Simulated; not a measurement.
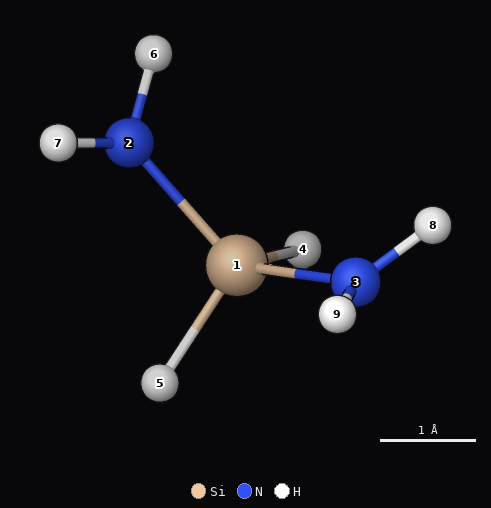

The structure (ball-and-stick view, seen at a tilt; atoms are numbered from 1 in the order of the input). Bond lengths as drawn: H–N 1.01 Å, H–Si 1.48 Å and N–Si 1.72 Å.

Single-point calculation of SiN2H6

The run: single-point calculation of SiN2H6. Method and program: RKS BHLYP-D4/def2-TZVPP.

The geometry comes from this level: PBE0-D4/def2-TZVP.

### Input file
```yaml
crystal:
  periodic: [false, false, false]
  atoms:
    - {symbol: Si, position_ang: [-2.086271, 1.081108, -1.013603]}
    - {symbol: N, position_ang: [-1.308860, 0.227943, -2.285922]}
    - {symbol: N, position_ang: [-1.461379, 1.088341, 0.586527]}
    - {symbol: H, position_ang: [-3.436980, 0.475812, -0.903516]}
    - {symbol: H, position_ang: [-2.088886, 2.502761, -1.439991]}
    - {symbol: H, position_ang: [-1.360980, -0.775491, -2.350695]}
    - {symbol: H, position_ang: [-0.464467, 0.576596, -2.709278]}
    - {symbol: H, position_ang: [-1.551797, 0.284971, 1.186678]}
    - {symbol: H, position_ang: [-0.651131, 1.634642, 0.829057]}
basis:
  gaussian: {orbitals: def2-TZVPP}
hamiltonian: {xc: {name: BHLYP}, dispersion: d4}
```

Hardware: 5 CPU threads, shared host.

Launch command:
```bash
dft run in.yaml --threads 5 --pin off --events-out ev --progress --plain --max-ram 66560MiB --backend cpu
```

### What the program printed
```
Functional definition: BHLYP
  name "BHLYP"
  cite "Becke, J. Chem. Phys. 98, 1372 (1993) doi:10.1063/1.464304"
  cite "Becke, Phys. Rev. A 38, 3098 (1988) doi:10.1103/PhysRevA.38.3098"
  cite "Lee, Yang & Parr, Phys. Rev. B 37, 785 (1988) doi:10.1103/PhysRevB.37.785"
  parameter a = 0.5
  exchange = (1 - a)*b88_x + a*exact_x
  correlation = lyp_c
1002 factors; their error is unknown
mean field evaluation 1: about -10948.7561 eV, gradient 6.7e1 eV
mean field evaluation 2: about -10947.4080 eV, gradient 6.9e1 eV
mean field evaluation 4: about -10956.8827 eV, gradient 3.7e-1 eV
mean field evaluation 8: about -10956.9507 eV, gradient 1.3e-2 eV
mean field -10956.95070820 eV, -402.6605116383 hartree, gradient 6.1e-5 eV, S^2 0.000000; 0 other end points of the search recorded, 0 dependent functions left out
reference -10956.95086860 eV, -402.6605175332 hartree; 17, 17 occupied and 171, 171 virtual orbitals, 1002 factors
Total energy: -10957.11005369 eV, -402.6663674773 hartree
```

### Summary

```json
{"quantity": "outcome", "value": "converged"}
{"quantity": "total energy", "value": "−10957.1101 eV"}
{"quantity": "mean-field energy", "value": "−10956.9509 eV"}
{"quantity": "dispersion energy", "value": "−0.1592 eV"}
{"quantity": "SCF solution under orbital rotations", "value": "stable"}
{"quantity": "wall time", "value": "1.9 s (CPU time 3.7 s)"}
{"quantity": "peak memory", "value": "1.1 GiB"}
```

Hardware used: 5 threads of AMD EPYC 7R13. The machine was shared, and the program was a development build.
